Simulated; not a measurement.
# W_Ga (−1) in a 54-atom cell of GaN (F-43m), part 2 of 2

Wanted: the geometry of W_Ga at charge −1 in GaN (F-43m), and the states that it brings. We take a cell of 54 host atoms with 1 Ga taken out and 1 W put in.

Plane-wave PAW DFT, r2SCAN; relaxation and single points of a defect supercell at fixed charge in a uniform background.

So far: Set-up; Relaxing the atoms, r2SCAN.

**2. Relaxing the atoms, r2SCAN (continued)**

Level of this step: plane-wave PAW DFT, r2SCAN; relaxation of all atoms of a defect supercell at fixed charge in a uniform background; PAW set soft_1.

Relaxation path:

```csv
step,energy less that of the first step (eV),largest force component (eV/Å)
1,0.0000,2.3000
2,-1.2450,1.0328
3,-1.5818,0.2565
4,-1.6080,0.0911
5,-1.6067,0.1890
6,-1.6117,0.0112
```

Relaxation step 5 was tried and not accepted.

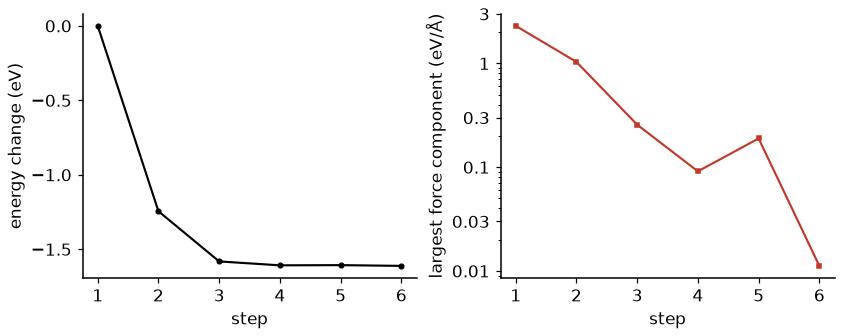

Energy and largest force along the relaxation.

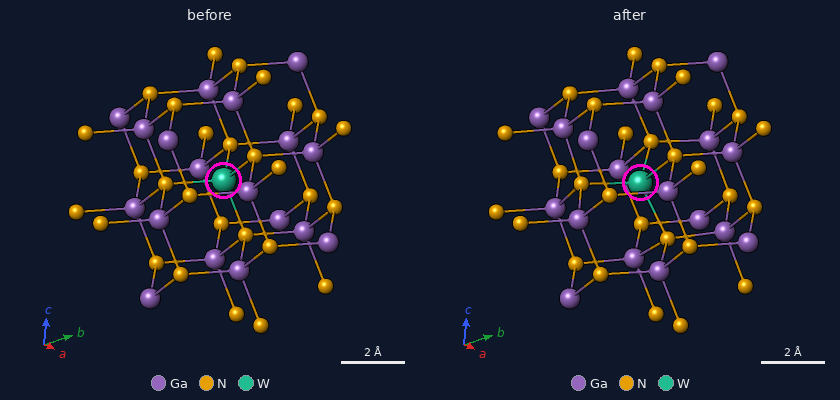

Before and after: the atoms that start within 5 Å of the centre. W35, which moves most, is ringed if it is among them.

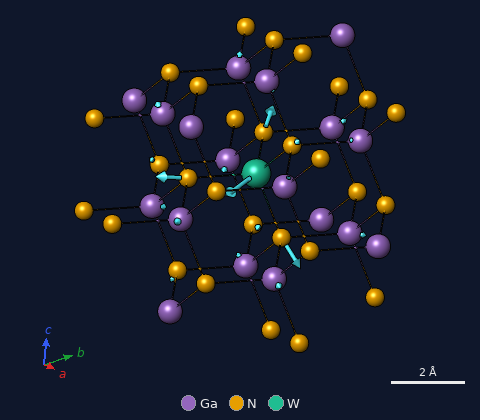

Displacements in the relaxation from the typed sites near the centre, exaggerated, the mean shift taken out; the longest in the cell stands for 0.22 Å.

The atoms that moved most (Å, from the sites as typed, ahead of the random displacement, the mean shift of all atoms taken out):

```csv
atom,dx,dy,dz,length
W35,-0.127,-0.127,-0.131,0.223
N18,0.112,-0.063,-0.063,0.143
N30,-0.063,0.111,-0.063,0.143
N34,-0.061,-0.061,0.108,0.139
Ga13,0.031,0.014,-0.010,0.035
Ga5,0.031,-0.010,0.013,0.035
Ga47,-0.010,0.031,0.013,0.035
Ga25,0.014,0.030,-0.010,0.035
```

The largest force component ends at 0.0112 eV/Å, within the tolerance of 0.02 eV/Å. The energy fell by 1.61 eV, counted from the randomly displaced start.

Neighbours of W35 at the end:

```csv
atom,distance (Å)
N18,2.025
N30,2.025
N34,2.025
N36,2.199
Ga17,2.980
Ga29,2.980
Ga33,2.985
Ga25,3.216
Ga13,3.216
Ga5,3.218
Ga47,3.219
Ga21,3.220
Ga51,3.221
```

**3. Single point on the relaxed structure**

This run also reports how far each state near the gap is spread, and the spin density at the nuclei.

Contents of qm1_M4.point/input.yaml:

```yaml
crystal:
  checkpoint: "../qm1_M4.relax.run"
  host: checkpoint
total_charge: -1
basis:
  ecutwfc: 500
  xc_grid: 2
hamiltonian:
  xc: r2scan
  pseudopotentials: { kind: paw, paw: { folder: soft_1 } }
kpoints:
  mp_grid: { grid: [2, 2, 2], shift: [0.5, 0.5, 0.5] }
magnetization:
  spin_polarized: true
  initial_magnetization: 4
  spin_locking: { lock_magnetization: hard }
scf:
  occupations: { method: fermi_dirac, width: 0.01 }
  max_iter: 100
output:
  forces: true
  eigenvalues: true
  charged_corrections:
    epsilon: 6.0
    static_epsilon: 10.56
    defect_position: [0.333333, 0.666667, 0.666667]
  eigenstates: { localisation: true }
  populations: true
  efg: {}
  band_densities: [{ bands: [v1, v1] }, { bands: [c1, c1] }]
  write_density: true
  write_potential: true
  volumetric_format: npy
  elf: true
checkpoint:
  read: "../qm1_M4.relax.run"
  write: "../qm1_M4.point.run"
  compress: false
  write_wavefunctions: false
  write_every: 100000
```

Launch:

```
> dft run input.yaml --threads 4 --pin off --max-ram 15073MiB --backend cpu --events-out ev --progress --plain --runs-dir out
```

Numbers of over 12 decimals in the logs are rounded to 6 here.

The log of the run:

```text
[...]
crystal.checkpoint: the structure is that of <dir>, a `relax` run, at its step 6: its result, under r2scan at a charge of -1 e; 54 atoms read, 1 with a starting moment; crystal.structure_sha256 for this input is
W: output.efg is read without spin–orbit coupling, which moves field gradients at and beside such atoms by some per cent and up to a factor of two; PAW files take it under magnetization.noncollinear and magnetization.spin_orbit
[...]
Crystal: 54 atoms, lattice volume = 614.353 Å³
Basis set: ecut = 500 eV, 15593 PW (Γ), exchange–correlation on 144×144×144 points (8 copies of the dense FFT grid, shifted against one another)
Bands: 300, of which v1, the nominal top of the filled ones, is band 244 counted from 1 (243 counted from 0)
Symmetry: 1 space group operations
[...]
k-points: 4 of 8 (time reversal used)
[...]
Stability of the state it starts from, as read at its close in the collinear treatment: not read, because the mixer in use, unlike msr1, does not test its closes by its own steps (another_mixer); its run was given moments
Starting moments: Σ|m| = 4 μB on 1 of 54 sites; this step starts from the density that it was given
[...]
SCF iter   2: F=-119352.744647 eV  HF=-119352.744647 eV  |F-HF|=2.09e-8  |Δ(HF+E_count)|=   2.03e-8  Δρ=1.15e-6 (↑1.15e-6 ↓1.15e-6)  dr2=2.09e-8  dr2_τ=1.75e-10  dr2_m=4.83e-12  M=4.000 μB ∫|m|=4.112 μB  ethr=6.91e-12  ⟨swp⟩=6.0  Hψ=11228  notcnv=0
SCF 1 converged in 2 iterations: F = -119352.744647 eV  dr2 = 2.09e-8
[...]
this state was not tested for a lower state beside it, because the mixer in use, unlike msr1, does not test its closes by its own steps (another_mixer; see scf.mixing.algorithm and scf.lower_state_search)
SCF converged after 2 iterations
Magnetization: 4.0000 μB (246.0000 up, 242.0000 down)
Absolute magnetization: 4.1071 μB (∫|ρ↑−ρ↓|, with the PAW one-centre terms)
[...]
Per-site moments (μB) at R_I (Å): [(0.0014764, 0.802777), (0.00860264, 0.802035), (0.00204785, 0.797863), [... 51 left out ...]
Free energy (F): -119352.744647 eV
[...]
Internal energy: -119352.744647 eV  (E = F + TS)
E sigma→0 (E₀):  -119352.744647 eV
Fermi energy:    12.797643 (↑ 13.234319, ↓ 11.074809) eV
[...]
--- Forces (eV/Å), atoms counted from 1 ---
  atom   1  Ga     0.00257910    -0.00167327     0.00044614
  atom   2  N     -0.00180431     0.00067630    -0.00251577
  [... 14 atoms left out ...]
  atom  17  Ga     0.00813683    -0.00893361    -0.00361866
  atom  18  N     -0.00220801     0.00280905    -0.00519264
  [... 4 atoms left out ...]
  atom  23  Ga     0.00224140    -0.00568261    -0.00069593
  [... 5 atoms left out ...]
  atom  29  Ga    -0.00477497     0.00454932    -0.01125350
  atom  30  N      0.00296792     0.00047002    -0.00565847
  atom  31  Ga     0.00823346     0.00487454    -0.00357533
  [... 1 atom left out ...]
  atom  33  Ga     0.01036029     0.00448968    -0.00166414
  atom  34  N     -0.00679366    -0.01008661     0.00768541
  atom  35  W     -0.00554486    -0.00569582     0.00974433
  atom  36  N      0.00480148     0.00361736     0.00019179
  [... 18 atoms left out ...]
  max |Σ_I F_I| component: 4.40e-3 eV/Å
--- PAW observables at the nuclei: V_zz in 10²¹ V/m², potentials from the cell's mean, atoms counted from 1 ---
  [... 32 lines on atoms farther from the defect left out ...]
  atom  17  Ga V_zz =    +1.279841   η = 0.8807   by run symmetry: allowed
            electrostatic potential = -4135.691507 V   contact ρ = 191344.440736 e/Å³   contact ρ_s (e/Å³): all electrons +0.644027, valence +0.610275
  atom  18  N  V_zz =    -2.039696   η = 0.5493   by run symmetry: allowed
[...]
atom  23  Ga V_zz =    +1.328736   η = 0.9491   by run symmetry: allowed
[...]
atom  29  Ga V_zz =    +1.265910   η = 0.9007   by run symmetry: allowed
[...]
atom  30  N  V_zz =    -2.036707   η = 0.5506   by run symmetry: allowed
[...]
atom  31  Ga V_zz =    -1.334549   η = 0.9760   by run symmetry: allowed
[...]
atom  33  Ga V_zz =    +1.252525   η = 0.9238   by run symmetry: allowed
[...]
atom  34  N  V_zz =    -2.015942   η = 0.5575   by run symmetry: allowed
[...]
atom  35  W  V_zz =    -8.548024   η = 0.0323   by run symmetry: allowed
[...]
atom  36  N  V_zz =    -1.818925   η = 0.0009   by run symmetry: allowed
[...]
--- Charged-cell corrections in eV (Makov–Payne, q = -1.000 e, ε = 6.000 of the electrons, 10.560 with the ions) ---
[...]
E_corr1          = +0.407697  (monopole, q²α_M/2εL)
  F Makov-Payne    = n/a  (the rows are of the electrons' constant alone; dft place-levels tells what screens the charge)
[...]
--- Band table (eV; the first three rows and the last of 8) ---
[...]
[... further k-points left out ...]
--- Löwdin populations: 54 sites ---
  site symbol       q [e]    m [muB]
     0     Ga     12.1791     0.0074
     1      N      5.8163     0.0101
  [... 14 atoms left out ...]
    16     Ga     12.2333     0.0752
    17      N      5.7714     0.0406
  [... 4 atoms left out ...]
    22     Ga     12.2052     0.0294
  [... 5 atoms left out ...]
    28     Ga     12.2331     0.0750
    29      N      5.7715     0.0405
    30     Ga     12.2055     0.0296
  [... 1 atom left out ...]
    32     Ga     12.2322     0.0739
    33      N      5.7717     0.0401
    34      W     12.9537     2.4640
    35      N      5.8362     0.1159
  [... 18 atoms left out ...]
  spilling = 0.001955 (of n_electrons = 488.000000)
--- Band densities, each state counted as filled ---
  window                                       electrons  max residual (eV)  cut levels
  bands: [v1, v1]                    1.000000 + 1.000000             3.9e-5           0
  bands: [c1, c1]                    1.000000 + 1.000000             3.4e-5           0
```

The job ended after 1.8 min (4 threads of Arm Neoverse V2, shared host; peak memory 5 GiB; 6.8 min of CPU time).

From eigenstates.tsv, first k-point; energies on the run's zero. The participation number counts the atoms that a state is spread over, of 54; bands count from 0.

```csv
spin,band,energy (eV),occupation,participation,largest share on,share
down,236,8.903,1.00,31.2,N10,0.07
down,237,8.912,1.00,30.5,N32,0.05
down,238,9.123,1.00,33.7,N32,0.06
down,239,9.124,1.00,33.6,N54,0.06
down,240,9.567,1.00,30.0,N54,0.05
down,241,9.568,1.00,30.0,N32,0.05
down,242,12.575,0.00,52.9,N10,0.02
down,243,13.853,0.00,14.4,W35,0.22
down,244,13.884,0.00,5.9,W35,0.40
down,245,13.888,0.00,5.9,W35,0.40
down,246,14.235,0.00,6.5,W35,0.37
up,240,9.522,1.00,29.8,N40,0.05
up,241,9.523,1.00,29.8,N2,0.05
up,242,11.748,1.00,2.6,W35,0.60
up,243,11.753,1.00,2.6,W35,0.60
up,244,12.117,1.00,13.4,W35,0.22
up,245,12.646,1.00,32.6,W35,0.12
up,246,13.445,0.00,6.6,W35,0.36
up,247,13.447,0.00,6.5,W35,0.36
up,248,14.196,0.00,50.8,Ga9,0.04
up,249,14.372,0.00,47.2,Ga37,0.04
up,250,14.537,0.00,48.6,Ga9,0.04
```

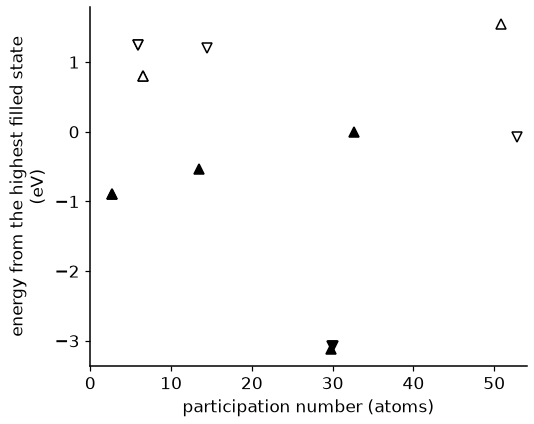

States next to the filling edge at the first k-point: energy against spread. Filled marks are occupied, open marks empty; triangles up and down are the spins.

Under r2SCAN at the first k-point of a 2×2×2 shifted mesh, the highest filled state is spin up, spread over 33 of 54 atoms, and the lowest empty one, 0.07 eV below it, is spin down, spread over 53 of 54 atoms.

Valence electrons by atom (Löwdin), nearest atoms first, with the excess over far atoms of the same element, which can also hold differences between inequivalent host sites (the log counts sites from 0):

```csv
atom,distance from the centre (Å),electrons,excess
W35,0.22,12.954,-
N36,1.98,5.836,0.017
N34,2.08,5.772,-0.047
N18,2.08,5.771,-0.048
N30,2.08,5.771,-0.047
Ga17,3.15,12.233,0.052
Ga29,3.16,12.233,0.052
Ga33,3.16,12.232,0.051
```

The largest moments in the atoms' spheres: W35 1.11, N36 0.08, N18 0.04, N30 0.04, N34 0.04, N12 0.04 μB.

Contact couplings A = (2/3) μ0 ge μB gN μN ρs / (2S h), for each element's most abundant magnetic isotope:

```csv
atom,isotope,distance from the centre (Å),contact spin density (e/Å³),A (MHz)
Ga47,69Ga,3.21,1.34,53.6
Ga5,69Ga,3.21,1.34,53.5
Ga51,69Ga,3.21,1.34,53.5
Ga21,69Ga,3.21,1.34,53.4
Ga13,69Ga,3.21,1.34,53.2
Ga25,69Ga,3.21,1.34,53.2
Ga53,69Ga,3.18,1.04,41.5
Ga23,69Ga,3.18,1.04,41.4
Ga31,69Ga,3.18,1.03,41.2
W35,183W,0.22,3.93,27.4
```

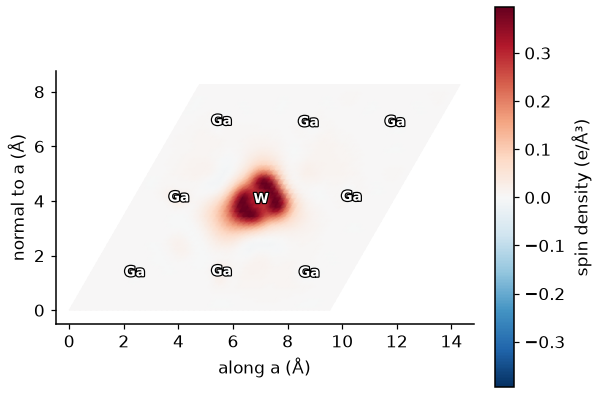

Spin density in the ac plane at fractional y = 0.667, through the centre, with atoms of Ga and W within 0.45 Å of it.

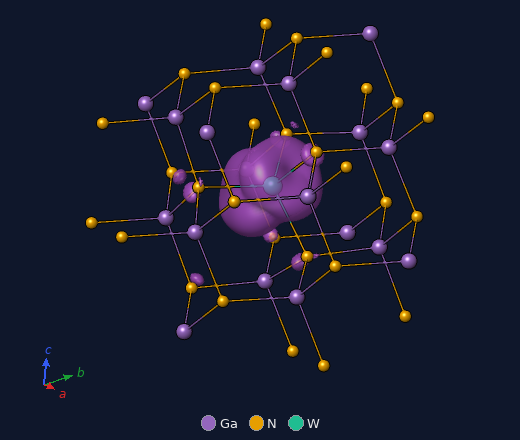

Surface of spin density = 0.09 e/Å³, which holds about 50 % of the integral of its size. Atoms within 5.5 Å of the centre are drawn.

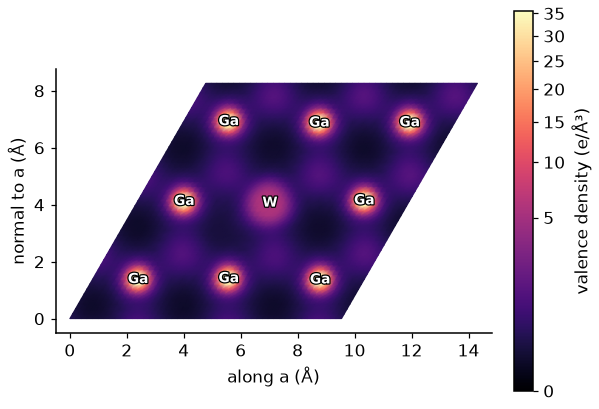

Valence density in the ac plane at fractional y = 0.667, through the centre, with atoms of Ga and W within 0.45 Å of it. It is the smooth field of the valence electrons, not physical close to the nuclei. The colour scale is stretched toward low values.

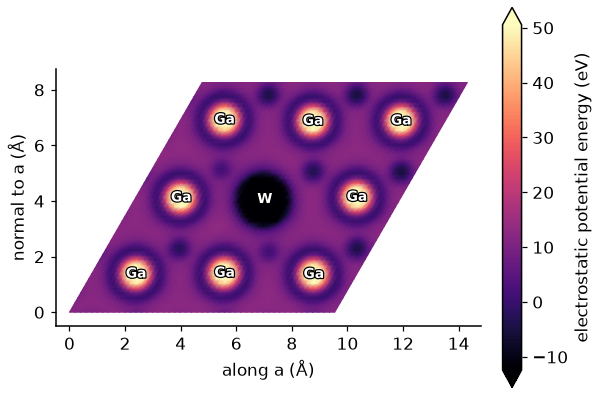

Electrostatic potential energy in the ac plane at fractional y = 0.667, through the centre, with atoms of Ga and W within 0.45 Å of it. With pseudopotentials it is smooth inside the atoms' cores, unlike the true potential.

From the caveats of place-levels on the r2SCAN run of this state at a 2×2×2 shifted mesh, each cut to its opening words:

- charge −1 (4 μB): it parts from the run at its places by a charge that spreads by about 1.6 Å along one vector (1.3 Å or more is wide), by its potential at epsilon 6, taken for [...]
- charge −1 (4 μB): a band-filling correction moves a carrier to the host's band edge, which changes its energy by -1.321 eV
- charge −1 (4 μB): its alignment with the host at atomic sites is doubtful: the mean over the far sites moves by +0.0988 eV from their farther parts to their nearer, more than [...]
- charge −1 (4 μB): its moments are held at its close (magnetization.spin_locking), by a field of 0.222 eV a Bohr magneton, and its energy and levels are of the state that this [...]
- charge −1 (4 μB): flagged: stability check not made

**4. What came out**

| Item | Value |
| --- | --- |
| charge | −1 |
| total moment | 4.00 μB, locked in the input |
| energy gained in the first finished relaxation of this state as set up | 1.61 eV, from the randomly displaced start |
| largest displacement from the ideal sites | 0.22 Å |
| neighbours of W35 | N 2.02, N 2.02, N 2.03, N 2.20, Ga 2.98, Ga 2.98, Ga 2.99 Å |
| move of W35 off its site | 0.22 Å |
| highest filled state at the first k-point | spin up, spread over 33 of 54 atoms |
| lowest empty state at the first k-point | 0.07 eV below it, spin down, spread over 53 of 54 atoms |

What this shows: At charge −1 the cell relaxes by 1.61 eV from its start (a figure that depends in part on that start) in its first finished relaxation; after the last one (r2SCAN) atoms stand up to 0.22 Å from the ideal sites; at the first k-point the highest filled state is spread over 33 of 54 atoms and the lowest empty one lies 0.07 eV below it. place-levels (r2SCAN) holds charge −1 at 4 μB (lowest), 2 μB (0.08 eV over the lowest) and 0 μB (0.37 eV over the lowest), and puts (0/−1) at 2.73 eV (with band filling) above the valence top, with a gap of 2.17 eV. The energy fell by 1.612 eV from the randomly displaced start; against the sites as typed, W35 ends farthest off, by 0.22 Å, once the mean shift is taken out. Against a neutral run at the same places, place-levels reads the difference in charge as wide (1.62 Å where it is widest against the cell, wide from 1.35 Å); the carrier so read can be that of either run. Under r2SCAN at a 2×2×2 shifted mesh, the place-levels run that reads this state adds a band-filling term of -1.32 eV, which it does where it finds carriers beyond a band edge of the host. Keep in mind: r2SCAN makes the gap too small and tends to spread out bound carriers; spin–orbit coupling, which can matter with heavy atoms, is left out.

[Logs are printed without paths, hosts, clocks, repeated set-up lines and the standing remarks that a program may print on its own settings, such as how far it seeks lower states.]

[Hosts, paths, dates, database ids (printed as entryN), source tags and the programs' standing remarks are cut or masked in the printed files.]

[A defect's name tells the site on which it was built; relaxed atoms can leave that site.]

[For some hosts the program warned that the k-mesh of the response run may be too coarse for force constants and the static dielectric constant; such warnings are not shown here.]
